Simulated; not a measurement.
## GaSb: a changed input and its effect

System: GaSb (F222, 2 atoms in the cell).
Method of run 1: DFT PBE, scalar-relativistic, plane waves, PAW, PAW set soft_1, no spin polarisation.

The structure derives from an entry of the Crystallography Open Database. Text and figures count atoms from 1; the logs count them from 0 in places.

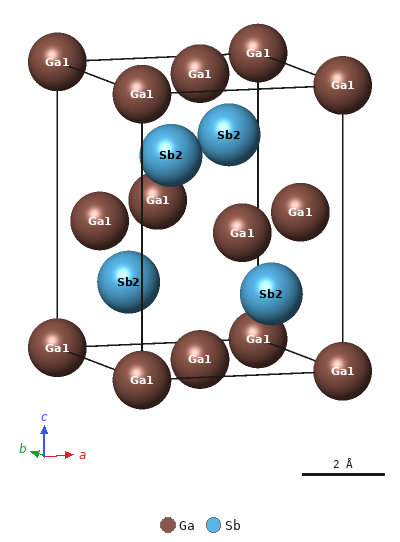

**Figure 1.** The structure (spheres-only view of the cell 4 times as large as that of the calculation, set on its symmetry axes, seen slightly off an axis; atoms are numbered from 1 in the order of the input).

**Input file, run 1**
```yaml
crystal:
  lattice:
    - [0.0, 3.22119034, 3.5162149593]
    - [2.584067663, 0.0, 3.5162149593]
    - [2.584067663, 3.22119034, 0.0]
  atoms:
    - { symbol: Ga, position: [0.0, 0.0, 0.0] }
    - { symbol: Sb, position: [0.75, 0.75, 0.75] }
basis:
  ecutwfc: 420
kpoints:
  mp_grid: { grid: [12, 12, 12] }
hamiltonian:
  xc: pbe
  pseudopotentials: { kind: paw, paw: { folder: soft_1 } }
scf:
  occupations: { method: gaussian, width: 0.15 }
output:
  forces: true
  stress: true
  eigenvalues: true
```

Launched with:
```bash
dft run input.yaml --threads 1 --pin off --max-ram 2048MiB --backend cpu --events-out ev --progress --plain --runs-dir out
```

Hardware: 1 thread of Intel Xeon (Granite Rapids), 32 GiB of memory available, shared host.

**Output, shortened to warnings, some set-up lines, iterations and results (run 1)**
```
Basis set: ecut = 420 eV, 1129 PW (Γ), exchange–correlation on 64×60×60 points (8 copies of the dense FFT grid, shifted against one another)
Symmetry: 4 space group operations
k-points: 280 of 1728 (time reversal used)
Initial density: superposition of atomic densities (chi_scale 0.1, normalization cell, long waves kept (reshape's long-wave potential 0.00 eV rms))
[...]
SCF iter   1: F=—  HF=-10267.698575 eV  |F-HF|=—  |Δ(HF+E_count)|=         —  Δρ=2.91e-2  dr2=3.43e-1  ethr=3.10e-3  ⟨swp⟩=5.9  Hψ=26275  notcnv=0
SCF iter   2: F=—  HF=-10267.669236 eV  |F-HF|=—  |Δ(HF+E_count)|=   2.93e-2  Δρ=1.78e-2  dr2=1.52e-1  ethr=1.23e-3  ⟨swp⟩=1.2  Hψ=7342  notcnv=0
SCF iter   3: F=—  HF=-10267.645546 eV  |F-HF|=—  |Δ(HF+E_count)|=   2.37e-2  Δρ=2.96e-3  dr2=1.12e-2  ethr=5.43e-4  ⟨swp⟩=2.8  Hψ=7077  notcnv=0
SCF iter   4: F=—  HF=-10267.646464 eV  |F-HF|=—  |Δ(HF+E_count)|=   9.17e-4  Δρ=2.81e-3  dr2=4.15e-3  ethr=3.99e-5  ⟨swp⟩=2.0  Hψ=7565  notcnv=0
SCF iter   5: F=—  HF=-10267.645258 eV  |F-HF|=—  |Δ(HF+E_count)|=   1.21e-3  Δρ=9.13e-4  dr2=9.47e-4  ethr=1.48e-5  ⟨swp⟩=2.0  Hψ=6518  notcnv=0
SCF iter   6: F=—  HF=-10267.645768 eV  |F-HF|=—  |Δ(HF+E_count)|=   5.10e-4  Δρ=2.69e-4  dr2=2.88e-5  ethr=3.38e-6  ⟨swp⟩=2.0  Hψ=6171  notcnv=0
SCF iter   7: F=—  HF=-10267.645838 eV  |F-HF|=—  |Δ(HF+E_count)|=   6.93e-5  Δρ=6.83e-5  dr2=2.62e-6  ethr=1.03e-7  ⟨swp⟩=2.4  Hψ=8143  notcnv=0
SCF iter   8: F=—  HF=-10267.645842 eV  |F-HF|=—  |Δ(HF+E_count)|=   4.62e-6  Δρ=1.59e-5  dr2=9.15e-8  ethr=3.57e-10  ⟨swp⟩=5.4  Hψ=28457  notcnv=0
SCF iter   9: F=-10267.645842 eV  HF=-10267.645842 eV  |F-HF|=4.65e-8  |Δ(HF+E_count)|=   1.67e-7  Δρ=5.29e-6  dr2=1.54e-8  ethr=3.27e-10  ⟨swp⟩=5.6  Hψ=20702  notcnv=0
SCF 1 converged in 9 iterations: F = -10267.645842 eV  dr2 = 1.54e-8
SCF converged after 9 iterations
Free energy (F): -10267.645842 eV
Harris-Foulkes:  -10267.645842 eV  (|F-HF|=4.65e-8)
Internal energy: -10267.641120 eV  (E = F + TS)
E sigma→0 (E₀):  -10267.643481 eV
Entropy (-TS):   -0.004722 eV (-2.361 meV/atom)
Fermi energy:    7.585021 eV
--- Per-component energies (eV) ---
  E_band       = -264.017827
  E_kinetic    = 273.742423
  E_local      = -3353.311694  (includes V_loc(G=0)·N_el)
  E_nonlocal   = 295.862838
  E_hartree    = 1713.617226
  E_xc         = -161.097951
  E_vxc        = -145.305988  (∫ρ·V_xc dr)
  E_paw        = -6534.220993  (= ΣΔE_a)
  E_vpaw       = -762.239830  (= ΣTr[D̂ρ^β])
  E_aug_tail   = -0.000073  (compensation charges beyond the density's cutoff)
  E_ewald      = -2502.232898
  E_smearing   = -0.004722  (= −TS)
  E_closure    = -0.000000  (closes the sum)
  Σ components = -10267.645842   (vs F -10267.645842, Δ=0.00e0)
--- Forces (eV/Å), atoms counted from 1 ---
  atom   1  Ga     0.00000000    -0.00000000    -0.00000000
  atom   2  Sb     0.00000000    -0.00000000    -0.00000000
  max |Σ_I F_I| component: 1.49e-16 eV/Å
--- Stress (GPa, compression-positive) ---
        3.730931       0.000000      -0.000000
        0.000000       1.519018      -0.000000
       -0.000000      -0.000000      -4.471661
  P = ⅓ Tr σ = 0.2594 GPa (2.594 kbar)
```

The input of run 2 differs as follows (lines with − go, lines with + come):
```diff
-    - [0.0, 3.22119034, 3.5162149593]
-    - [2.584067663, 0.0, 3.5162149593]
-    - [2.584067663, 3.22119034, 0.0]
+    - [0.0, 2.9931249682, 3.6302476452]
+    - [2.6981003489, 0.0, 3.6302476452]
+    - [2.6981003489, 2.9931249682, 0.0]
```

Predict how the results change.

With the same functional and potentials, run 2 lies 42.8 meV per atom higher. The pressure goes from 0.26 to 0.81 GPa. The volume per atom goes from 29.27 to 29.32 Å³. The number of SCF iterations is the same. The plane waves at Γ go from 1129 to 1143.

**Output, shortened to warnings, some set-up lines, iterations and results (run 2)**
```
Basis set: ecut = 420 eV, 1143 PW (Γ), exchange–correlation on 64×64×54 points (8 copies of the dense FFT grid, shifted against one another)
Symmetry: 4 space group operations
k-points: 280 of 1728 (time reversal used)
Initial density: superposition of atomic densities (chi_scale 0.1, normalization cell, long waves kept (reshape's long-wave potential 0.00 eV rms))
[...]
SCF iter   1: F=—  HF=-10267.614360 eV  |F-HF|=—  |Δ(HF+E_count)|=         —  Δρ=2.88e-2  dr2=3.46e-1  ethr=3.10e-3  ⟨swp⟩=6.0  Hψ=26344  notcnv=0
SCF iter   2: F=—  HF=-10267.584060 eV  |F-HF|=—  |Δ(HF+E_count)|=   3.03e-2  Δρ=1.76e-2  dr2=1.54e-1  ethr=1.24e-3  ⟨swp⟩=1.1  Hψ=7347  notcnv=0
SCF iter   3: F=—  HF=-10267.559688 eV  |F-HF|=—  |Δ(HF+E_count)|=   2.44e-2  Δρ=3.01e-3  dr2=1.17e-2  ethr=5.51e-4  ⟨swp⟩=2.9  Hψ=7838  notcnv=0
SCF iter   4: F=—  HF=-10267.560533 eV  |F-HF|=—  |Δ(HF+E_count)|=   8.45e-4  Δρ=2.81e-3  dr2=4.38e-3  ethr=4.17e-5  ⟨swp⟩=2.0  Hψ=7562  notcnv=0
SCF iter   5: F=—  HF=-10267.559526 eV  |F-HF|=—  |Δ(HF+E_count)|=   1.01e-3  Δρ=9.19e-4  dr2=9.72e-4  ethr=1.56e-5  ⟨swp⟩=2.0  Hψ=6502  notcnv=0
SCF iter   6: F=—  HF=-10267.560118 eV  |F-HF|=—  |Δ(HF+E_count)|=   5.92e-4  Δρ=2.73e-4  dr2=3.06e-5  ethr=3.47e-6  ⟨swp⟩=2.0  Hψ=6172  notcnv=0
SCF iter   7: F=—  HF=-10267.560196 eV  |F-HF|=—  |Δ(HF+E_count)|=   7.84e-5  Δρ=7.07e-5  dr2=2.90e-6  ethr=1.09e-7  ⟨swp⟩=2.6  Hψ=8478  notcnv=0
SCF iter   8: F=—  HF=-10267.560202 eV  |F-HF|=—  |Δ(HF+E_count)|=   5.36e-6  Δρ=1.88e-5  dr2=1.21e-7  ethr=1.03e-8  ⟨swp⟩=2.0  Hψ=7590  notcnv=0
SCF iter   9: F=-10267.560202 eV  HF=-10267.560202 eV  |F-HF|=6.16e-8  |Δ(HF+E_count)|=   2.08e-7  Δρ=6.12e-6  dr2=2.19e-8  ethr=3.57e-10  ⟨swp⟩=6.8  Hψ=24332  notcnv=0
SCF 1 converged in 9 iterations: F = -10267.560202 eV  dr2 = 2.19e-8
SCF converged after 9 iterations
Free energy (F): -10267.560202 eV
Harris-Foulkes:  -10267.560202 eV  (|F-HF|=6.16e-8)
Internal energy: -10267.554800 eV  (E = F + TS)
E sigma→0 (E₀):  -10267.557501 eV
Entropy (-TS):   -0.005402 eV (-2.701 meV/atom)
Fermi energy:    7.753412 eV
--- Per-component energies (eV) ---
  E_band       = -264.120071
  E_kinetic    = 273.968453
  E_local      = -3361.217636  (includes V_loc(G=0)·N_el)
  E_nonlocal   = 295.749936
  E_hartree    = 1717.329237
  E_xc         = -161.225658
  E_vxc        = -145.457356  (∫ρ·V_xc dr)
  E_paw        = -6533.978142  (= ΣΔE_a)
  E_vpaw       = -761.822416  (= ΣTr[D̂ρ^β])
  E_aug_tail   = -0.000077  (compensation charges beyond the density's cutoff)
  E_ewald      = -2498.180912
  E_smearing   = -0.005402  (= −TS)
  E_closure    = -0.000000  (closes the sum)
  Σ components = -10267.560202   (vs F -10267.560202, Δ=0.00e0)
--- Forces (eV/Å), atoms counted from 1 ---
  atom   1  Ga     0.00000000     0.00000000     0.00000000
  atom   2  Sb     0.00000000     0.00000000     0.00000000
  max |Σ_I F_I| component: 0.00e0 eV/Å
--- Stress (GPa, compression-positive) ---
        4.641061       0.000000       0.000000
        0.000000       4.529898       0.000000
        0.000000       0.000000      -6.732976
  P = ⅓ Tr σ = 0.8127 GPa (8.127 kbar)
```

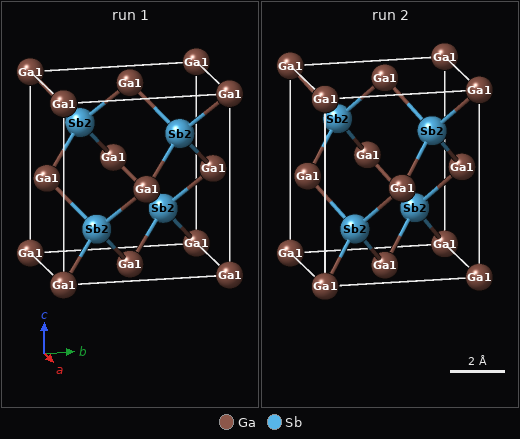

**Figure 2.** The two input geometries at one scale (ball-and-stick view of the cell 4 times as large as that of the calculation, set on its symmetry axes, seen slightly off an axis). The atoms keep their places relative to the cell (all moves are under 0.005 Å). Cell: a 5.168 → 5.396 Å (+4.4 %), b 6.442 → 5.986 Å (−7.1 %), c 7.032 → 7.260 Å (+3.2 %). Volume +0.2 %.

**The two runs side by side**

```tsv
quantity	run 1	run 2
outcome	converged	converged
free energy per atom (eV)	−5133.8229	−5133.7801
energy per atom, smearing taken to zero (eV)	−5133.8217	−5133.7788
gap on the mesh (eV)	0.00	0.00
pressure (GPa)	0.26	0.81
volume per atom (Å³)	29.27	29.32
largest force (eV/Å)	0.000	0.000
SCF iterations	9	9
irreducible k-points	280	280
plane waves at Γ	1129	1143
wall time (shared host)	14 s	13 s
```
